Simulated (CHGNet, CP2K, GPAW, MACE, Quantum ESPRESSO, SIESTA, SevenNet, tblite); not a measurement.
**CP2K on generalised stacking fault on (110) of BePd (80 atoms): settings against a plane-wave reference**

Wanted: CP2K inputs and outputs for generalised stacking fault on (110) of BePd (80 atoms), checked against a plane-wave reference.

Calculated with CP2K 2026.2; the method is named at each step.

## Step 1: Set-up

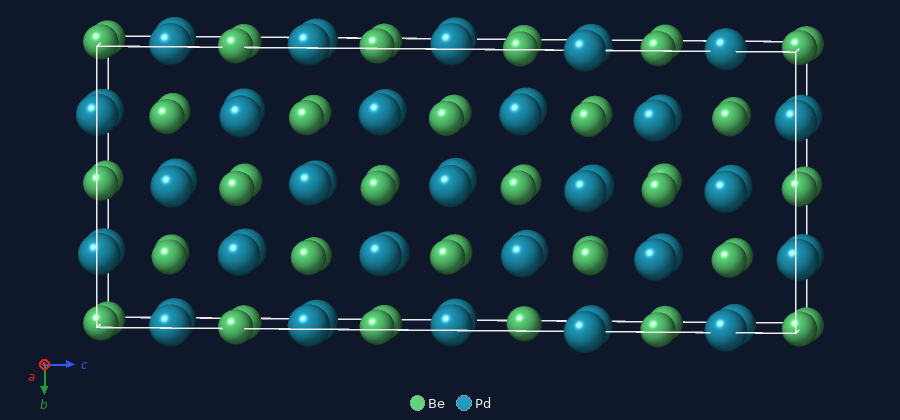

The cell as given, from the side, with the c axis across the page (beryllium green, palladium blue). Some periodic images of atoms are drawn too.

The cell holds 80 atoms: 40 Be and 40 Pd. Its edges and angles: a = 5.626 Å, b = 7.956 Å, c = 20.002 Å, α = 90.0°, β = 83.9°, γ = 90.0°. It derives from BePd (CsCl-type). CsCl-type BePd (a = 2.813 Å), cell with z along [110], 2 x 2 x 5 periods; the third cell vector is tilted by 0.750 of [001] and lengthened by 0 Å, so the cell holds one fault; displaced by a Gaussian of 0.01 Å. Then every atom was moved at random, 0.03 Å r.m.s. a Cartesian component. The structure's axis is c.

The yardstick, on the same geometry:

```
method                 : Kohn-Sham DFT, PBE, SSSP efficiency 1.3.0 pseudopotentials, plane waves (Quantum ESPRESSO 7.5); sssp-pbe-1.3.0-efficiency, cutoffs 55/440 Ry, Γ point
r.m.s. force component : 0.3677 eV/Å
longest force          : 1.658 eV/Å
pressure               : 7.469 GPa
time                   : 2.5 min on 4 MPI ranks of Arm Neoverse V1, shared host
CPU time               : 9.9 min
```

## Step 2: PBE, DZVP-MOLOPT-SR, 600/50 Ry, diagonalisation

Method: Kohn-Sham DFT, PBE, GTH-PBE pseudopotentials, Gaussian and plane waves, DZVP-MOLOPT-SR-GTH, diagonalisation.

input.inp reads:

```
&GLOBAL
  PROJECT cell
  RUN_TYPE ENERGY_FORCE
  PRINT_LEVEL LOW
&END GLOBAL
&FORCE_EVAL
  METHOD QS
  STRESS_TENSOR ANALYTICAL
  &DFT
    BASIS_SET_FILE_NAME BASIS_MOLOPT
    POTENTIAL_FILE_NAME GTH_POTENTIALS
    &MGRID
      CUTOFF 600
      REL_CUTOFF 50
      NGRIDS 5
    &END MGRID
    &QS
      EPS_DEFAULT 1.0E-12
    &END QS
    &SCF
      SCF_GUESS ATOMIC
      EPS_SCF 5.0E-06
      MAX_SCF 200
      ADDED_MOS 64
      &DIAGONALIZATION
        ALGORITHM STANDARD
      &END DIAGONALIZATION
      &SMEAR ON
        METHOD FERMI_DIRAC
        ELECTRONIC_TEMPERATURE [K] 580
      &END SMEAR
      &MIXING
        METHOD BROYDEN_MIXING
        ALPHA 0.15
        NBROYDEN 12
      &END MIXING
      &PRINT
        &RESTART OFF
        &END RESTART
      &END PRINT
    &END SCF
    &XC
      &XC_FUNCTIONAL PBE
      &END XC_FUNCTIONAL
    &END XC
    &PRINT
      &MULLIKEN ON
      &END MULLIKEN
      &HIRSHFELD ON
        SHAPE_FUNCTION DENSITY
      &END HIRSHFELD
      &MO ON
        EIGENVALUES T
        OCCUPATION_NUMBERS T
        MO_INDEX_RANGE 429 452
        &EACH
          QS_SCF 0
        &END EACH
        ADD_LAST NUMERIC
      &END MO
    &END PRINT
  &END DFT
  &SUBSYS
    &CELL
      A 5.62600 0.00000 0.00000
      B 0.00000 7.95637 0.00000
      C 2.10975 0.00000 19.89091
    &END CELL
    &COORD
      Be 5.58505 7.94690 19.87559
      Pd 1.38902 7.93656 1.96065
      Be 0.67628 0.01878 0.02526
      Pd 4.27701 0.00947 1.99824
      Be 5.54807 3.99211 19.87122
      Pd 1.43739 3.98200 2.01037
      Be 2.77636 3.98781 19.86744
      Pd 4.20584 4.03730 2.03265
      Be 5.59144 1.99132 1.97616
      Pd 1.37122 1.99776 3.92249
      Be 2.80173 1.95743 1.99207
      Pd 4.20538 2.05624 3.98455
      Be 5.66657 7.93513 3.92627
      Pd 1.38495 0.01520 5.98259
      Be 2.74403 0.00501 4.00106
      Pd 4.19636 0.00676 5.91615
      Be 5.56964 5.95773 2.04121
      Pd 1.46538 5.95749 3.96844
      Be 2.78953 5.95964 1.95448
      Pd 4.18855 5.96338 3.93462
      Be 5.63345 4.01558 3.95610
      Pd 1.40130 4.02576 5.96329
      Be 2.79331 3.94938 4.02751
      Pd 4.20848 3.96848 5.95514
      Be 5.67989 2.00516 5.93326
      Pd 1.39158 2.00453 7.93130
      Be 2.83259 1.99952 5.98279
      Pd 4.20411 1.97827 7.91996
      Be 5.65745 7.92733 7.92772
      Pd 1.41861 7.92446 9.91641
      Be 2.79476 7.93743 7.97427
      Pd 4.19288 7.94634 9.95281
      Be 5.56999 5.96600 5.97921
      Pd 1.36412 6.03029 8.00927
      Be 2.84748 6.02369 5.99214
      Pd 4.24347 5.96791 7.94363
      Be 5.63492 3.99609 7.95716
      Pd 1.36049 3.94556 9.91741
      Be 2.82233 3.97429 7.91221
      Pd 4.19580 4.00540 9.91721
      Be 5.63016 2.01567 9.88916
      Pd 1.39599 1.94883 11.91286
      Be 2.81275 1.98376 9.95003
      Pd 4.24184 1.97000 11.90431
      Be 5.60472 0.04201 11.98268
      Pd 7.05038 0.01647 13.88962
      Be 2.83178 0.00406 11.93236
      Pd 4.23499 7.95613 13.91270
      Be 5.58362 5.94007 9.91880
      Pd 1.40134 5.97484 11.93892
      Be 2.83761 5.93227 9.97430
      Pd 4.16854 5.98367 11.95006
      Be 5.62999 3.97421 11.91963
      Pd 7.03884 3.98909 13.90335
      Be 2.81557 3.94819 11.92639
      Pd 4.24082 3.97230 13.96819
[... 20 atom lines left out ...]
      Be 5.64837 6.00173 17.89207
      Pd 4.95892 5.92057 0.02486
      Be 2.81308 6.01732 17.91534
      Pd 2.10692 5.92941 0.00676
    &END COORD
    &KIND Be
      BASIS_SET DZVP-MOLOPT-SR-GTH-q4
      POTENTIAL GTH-PBE-q4
    &END KIND
    &KIND Pd
      BASIS_SET DZVP-MOLOPT-SR-GTH-q18
      POTENTIAL GTH-PBE-q18
    &END KIND
  &END SUBSYS
  &PRINT
    &FORCES ON
    &END FORCES
    &STRESS_TENSOR ON
    &END STRESS_TENSOR
  &END PRINT
&END FORCE_EVAL
```

Run with:

```
> OMP_NUM_THREADS=1 mpirun -np 4 cp2k.psmp -i input.inp > output.txt
```

Numbers of over 12 decimals in the logs are rounded to 6 here.

Log:

```text
CP2K| version string:                                       CP2K version 2026.2
 CP2K| Input file name                                                 input.inp
 GLOBAL| Basis set file name                                        BASIS_MOLOPT
 GLOBAL| Potential file name                                      GTH_POTENTIALS
 GLOBAL| Run type                                                   ENERGY_FORCE
 GLOBAL| Total number of message passing processes                             4
 GLOBAL| Number of threads for this process                                    1
 TOTAL NUMBERS AND MAXIMUM NUMBERS
  Total number of            - Atomic kinds:                                   2
                             - Atoms:                                         80
                             - Shell sets:                                    80
                             - Shells:                                       440
                             - Primitive Cartesian functions:                480
                             - Cartesian basis functions:                   1440
                             - Spherical basis functions:                   1240
  Maximum angular momentum of- Orbital basis functions:                        3
                             - Local part of the GTH pseudopotential:          6
                             - Non-local part of the GTH pseudopotential:      4
 SCF PARAMETERS         Density guess:                                    ATOMIC
                        max_scf:                                             200
                        eps_scf:                                        5.00E-06
                        added MOs                                        64    0
                        Mixing method:                            BROYDEN_MIXING
                                                charge density mixing in g-space
                        Smear method:                                FERMI_DIRAC
                        Electronic temperature [K]:                        580.0
                        Electronic temperature [a.u.]:                  1.84E-03
                        Accuracy threshold:                             1.00E-10
 Extrapolation method: initial_guess
 Number of electrons:                                                        880
 Number of occupied orbitals:                                                440
 Number of molecular orbitals:                                               504
 Number of orbital functions:                                               1240
 Number of independent orbital functions:                                   1240
 SCF WAVEFUNCTION OPTIMIZATION
  Step     Update method      Convergence         Total energy    Change
     1 NoMix/Diag. 0.15E+00    1.34482996     -5701.3806066198 -5.70E+03
     2 Broy./Diag. 0.15E+00    0.15880090     -5831.9778046802 -1.31E+02
     3 Broy./Diag. 0.15E+00    0.19439838     -5742.1134815433  8.99E+01
     4 Broy./Diag. 0.15E+00    0.02535778     -5668.1720370929  7.39E+01
[...]
15 Broy./Diag. 0.15E+00    0.00000759     -5677.6254901903  5.08E-05
    16 Broy./Diag. 0.15E+00    0.00000435     -5677.6253427570  1.47E-04
  *** SCF run converged in    16 steps ***
  Electronic density on regular grids:       -879.9999999998        0.0000000002
  Core density on regular grids:              879.9999999996       -0.0000000004
  Total charge density on r-space grids:       -0.0000000002
  Total charge density g-space grids:          -0.0000000002
  Overlap energy of the core charge distribution:               4.51e-12
  Self energy of the core charge distribution:              -9472.457308
  Core Hamiltonian energy:                                   2130.195831
  Hartree energy:                                            2284.433897
  Exchange-correlation energy:                               -619.784546
  Electronic entropic energy:                                  -0.013217
  Fermi energy:                                                 0.482904
  Total energy:                                             -5677.625343
  Total energy (extrapolated to T->0):                      -5677.618734
 MO| EIGENVALUES AND OCCUPATION NUMBERS
 MO|
 MO|  Index      Eigenvalue [a.u.]        Eigenvalue [eV]             Occupation
 MO|    429               0.440312              11.981494               2.000000
 MO|    430               0.450442              12.257143               2.000000
 MO|    431               0.451635              12.289609               2.000000
[...]
MO|    451               0.494035              13.443374               0.004656
 MO|    452               0.494600              13.458759               0.003425
 MO| Sum:                                                             880.000000
 MO| E(Fermi):            0.482904 a.u.         13.140476 eV
 !-----------------------------------------------------------------------------!
                     Mulliken Population Analysis
 #  Atom  Element  Kind  Atomic population                           Net charge
       1     Be       1          3.477140                              0.522860
       2     Pd       2         18.566004                             -0.566004
       3     Be       1          3.426995                              0.573005
[...]
79     Be       1          3.457612                              0.542388
      80     Pd       2         18.558024                             -0.558024
 # Total charge                            880.000000                  0.000000
 !-----------------------------------------------------------------------------!
 !-----------------------------------------------------------------------------!
                           Hirshfeld Charges
  #Atom  Element  Kind  Ref Charge     Population                    Net charge
      1       Be     1       4.000          4.215                        -0.215
      2       Pd     2      18.000         17.771                         0.229
      3       Be     1       4.000          4.222                        -0.222
[...]
79       Be     1       4.000          4.238                        -0.238
     80       Pd     2      18.000         17.774                         0.226
  Total Charge                                                           -0.000
 !-----------------------------------------------------------------------------!
 ENERGY| Total FORCE_EVAL ( QS ) energy [hartree]          -5677.625417
 FORCES| Atomic forces [hartree/bohr]
 FORCES|   Atom     x               y               z               |f|
 FORCES|      1 -4.60981908E-03 -1.14457143E-03 -1.55698369E-02   1.62782154E-02
 FORCES|      2  1.15077958E-02 -2.41043208E-03  6.47455271E-03   1.34223463E-02
 FORCES|      3 -1.45452140E-02 -3.44065569E-03 -2.98441884E-02   3.33777912E-02
[...]
FORCES|     79 -3.78973530E-03 -8.84314999E-03 -8.57851881E-03   1.28900885E-02
 FORCES|     80  5.78062155E-03  5.45276227E-03 -1.27512433E-02   1.50247266E-02
 FORCES| Sum    -2.02840114E-04  1.65424120E-03 -7.18257505E-04
 FORCES| Total atomic force                                       1.81481456E-03
 STRESS| Analytical stress tensor [bar]
 STRESS|                        x                   y                   z
 STRESS|      x        1.78579909339E+05  -5.43058408565E+02   1.50978655608E+04
 STRESS|      y       -5.43058408565E+02   2.22046238074E+04   2.24483410559E+03
 STRESS|      z        1.50978655608E+04   2.24483410559E+03   7.12926052016E+04
 STRESS| 1/3 Trace                                             9.06923794493E+04
```

Banners, paths, timers and routine set-up lines are dropped from the logs unmarked, and long logs keep their key lines alone; longer cuts are marked.

Against the reference:

| Quantity | Value |
| --- | --- |
| r.m.s. force component | 0.3863 eV/Å |
| r.m.s. difference of force components | 24.42 meV/Å |
| longest difference of force vectors | 107.4 meV/Å |
| force difference over r.m.s. force | 6.64 % |
| slope of forces against the reference's | 1.05 |
| correlation of force components | 0.9991 |
| pressure | 9.069 GPa |
| pressure difference | 1.6 GPa |

Length of the force difference by element (eV/Å):

```
element  atoms   mean   most
     Be     40  0.042   0.11
     Pd     40  0.033  0.069
```

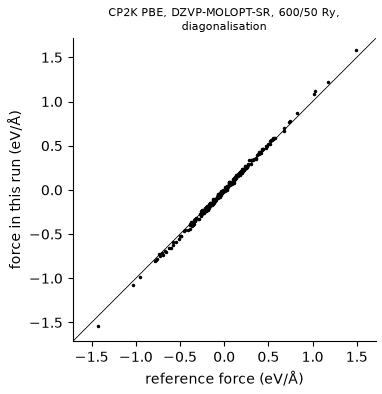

Force components against those of the reference; the line marks equality.

Local excerpt of 9 atoms (numbers count through the whole input) about Be19, which bears the longest force; x, y, z are measured from there.

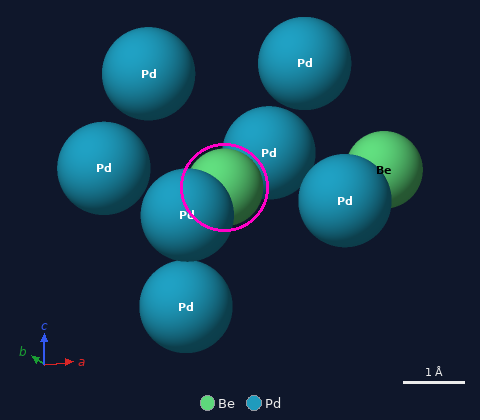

The atoms of the table, within 2.8 Å (arrows a, b, c point along x, y, z); some may hide others; the central atom is ringed.

```
atom      x      y      z  distance (Å)  Hirshfeld charge (e)     Fx     Fy  Fz (eV/Å)
Be19   0.00   0.00   0.00          0.00                 -0.22   0.67   0.26       1.59
Pd80  -0.68  -0.03  -1.95          2.06                  0.23   0.30   0.28      -0.66
 Pd8   1.42  -1.92   0.08          2.39                  0.23  -0.01  -0.59      -0.72
 Pd6  -1.35  -1.98   0.06          2.40                  0.23  -0.59  -0.39      -0.73
Pd18  -1.32   0.00   2.01          2.41                  0.22  -0.78   0.16       0.19
 Pd2  -1.40   1.98   0.01          2.42                  0.23   0.59  -0.12       0.33
Pd20   1.40   0.00   1.98          2.42                  0.22   0.59   0.36       0.47
 Pd4   1.49   2.01   0.04          2.50                  0.23  -0.98   0.21      -0.06
Be17   2.78   0.00   0.09          2.78                 -0.22   0.78   0.08       1.09
```

Forces lie 6.6 % from the reference's.

## Step 3: PBE+D3, DZVP-MOLOPT-SR, 600/50 Ry, diagonalisation

Method: Kohn-Sham DFT, PBE+D3, GTH-PBE pseudopotentials, Gaussian and plane waves, DZVP-MOLOPT-SR-GTH, diagonalisation.

input.inp, as its differences from that of step 2:

```diff
@@ -44,2 +44,10 @@
       &END XC_FUNCTIONAL
+      &VDW_POTENTIAL
+        POTENTIAL_TYPE PAIR_POTENTIAL
+        &PAIR_POTENTIAL
+          TYPE DFTD3
+          PARAMETER_FILE_NAME dftd3.dat
+          REFERENCE_FUNCTIONAL PBE
+        &END PAIR_POTENTIAL
+      &END VDW_POTENTIAL
     &END XC
@@ -69,3 +77,28 @@
     &COORD
-[... 80 atom lines left out: the same atoms as in the first run ...]
+      SCALED
+      Be 0.61801 0.99881 0.99923
+      Pd 0.20993 0.99751 0.09857
+      Be 0.11973 0.00236 0.00127
+      Pd 0.72255 0.00119 0.10046
+      Be 0.61152 0.50175 0.99901
+      Pd 0.21759 0.50048 0.10107
+      Be 0.11893 0.50121 0.99882
+      Pd 0.70925 0.50743 0.10219
+      Be 0.95660 0.25028 0.09935
+      Pd 0.16978 0.25109 0.19720
+      Be 0.46044 0.24602 0.10015
+      Pd 0.67237 0.25844 0.20032
+      Be 0.93319 0.99733 0.19739
+      Pd 0.13338 0.00191 0.30077
+      Be 0.41231 0.00063 0.20115
+      Pd 0.63435 0.00085 0.29743
+      Be 0.95150 0.74880 0.10262
+      Pd 0.18565 0.74877 0.19951
+      Be 0.45898 0.74904 0.09826
+      Pd 0.67032 0.74951 0.19781
+[... 56 atom lines left out ...]
+      Be 0.66666 0.75433 0.89951
+      Pd 0.88096 0.74413 0.00125
+      Be 0.16226 0.75629 0.90068
+      Pd 0.37437 0.74524 0.00034
     &END COORD
```

Log:

```text
CP2K| version string:                                       CP2K version 2026.2
 CP2K| Input file name                                                 input.inp
 GLOBAL| Basis set file name                                        BASIS_MOLOPT
 GLOBAL| Potential file name                                      GTH_POTENTIALS
 GLOBAL| Run type                                                   ENERGY_FORCE
 GLOBAL| Total number of message passing processes                             4
 GLOBAL| Number of threads for this process                                    1
 TOTAL NUMBERS AND MAXIMUM NUMBERS
  Total number of            - Atomic kinds:                                   2
                             - Atoms:                                         80
[... lines left out ...]
                        Smear method:                                FERMI_DIRAC
[... lines left out ...]
 Number of electrons:                                                        880
[... lines left out ...]
  Step     Update method    Convergence         Total energy    Change
[... lines left out ...]
  *** SCF run converged in    16 steps ***
[... lines left out ...]
  Fermi energy:                                                 0.482904
  Total energy:                                             -5678.994703
  Total energy (extrapolated to T->0):                      -5678.988094
[... lines left out ...]
 MO| E(Fermi):            0.482904 a.u.         13.140477 eV
[... lines left out ...]
 !-----------------------------------------------------------------------------!
 !-----------------------------------------------------------------------------!
                           Hirshfeld Charges
  #Atom  Element  Kind  Ref Charge     Population                    Net charge
      1       Be     1       4.000          4.215                        -0.215
      2       Pd     2      18.000         17.771                         0.229
      3       Be     1       4.000          4.222                        -0.222
[...]
79       Be     1       4.000          4.238                        -0.238
     80       Pd     2      18.000         17.774                         0.226
  Total Charge                                                           -0.000
 !-----------------------------------------------------------------------------!
 ENERGY| Total FORCE_EVAL ( QS ) energy [hartree]          -5678.994777
 FORCES| Atomic forces [hartree/bohr]
 FORCES|   Atom     x               y               z               |f|
 FORCES|      1 -3.87329177E-03 -1.15048466E-03 -1.58371143E-02   1.63444239E-02
 FORCES|      2  1.15036946E-02 -2.33503496E-03  8.12866545E-03   1.42780454E-02
 FORCES|      3 -1.36629141E-02 -3.26248567E-03 -2.99874508E-02   3.31144416E-02
[...]
FORCES|     79 -3.74025385E-03 -8.37905106E-03 -8.45500108E-03   1.24773811E-02
 FORCES|     80  5.77639688E-03  5.37436564E-03 -1.40678635E-02   1.61293320E-02
 FORCES| Sum    -2.03144187E-04  1.65386445E-03 -7.18591640E-04
 FORCES| Total atomic force                                       1.81463746E-03
 STRESS| Analytical stress tensor [bar]
 STRESS|                        x                   y                   z
 STRESS|      x        1.00192501494E+05  -5.82648149866E+02   1.44554856424E+04
 STRESS|      y       -5.82648149866E+02  -5.69610110953E+04   2.27816110726E+03
 STRESS|      z        1.44554856424E+04   2.27816110726E+03  -7.98730142656E+03
 STRESS| 1/3 Trace                                             1.17480629907E+04
```

Compared with the plane-wave run:

```yaml
r_m_s_force_component: 0.3799 eV/Å
r_m_s_difference_of_force_components: 29.62 meV/Å
longest_difference_of_force_vectors: 143.7 meV/Å
force_difference_over_r_m_s_force: 8.056 %
slope_of_forces_against_the_reference_s: 1.03
correlation_of_force_components: 0.9974
pressure: 1.175 GPa
pressure_difference: -6.294 GPa
```

Against the first run (6.6 %), the force difference from the reference is 8.1 %; the model has changed, so this is no error of the program alone.

(Part 1 of 2 ends here.)

[Also dropped from logs without a mark: logging warnings of Python, and SIESTA's first energy breakdown and zero terms.]

[Logs are printed without paths, hosts, clocks, repeated set-up lines and the standing remarks that a program may print on its own settings, such as how far it seeks lower states.]

[Hosts, paths, dates, database ids (printed as entryN), source tags and the programs' standing remarks are cut or masked in the printed files.]
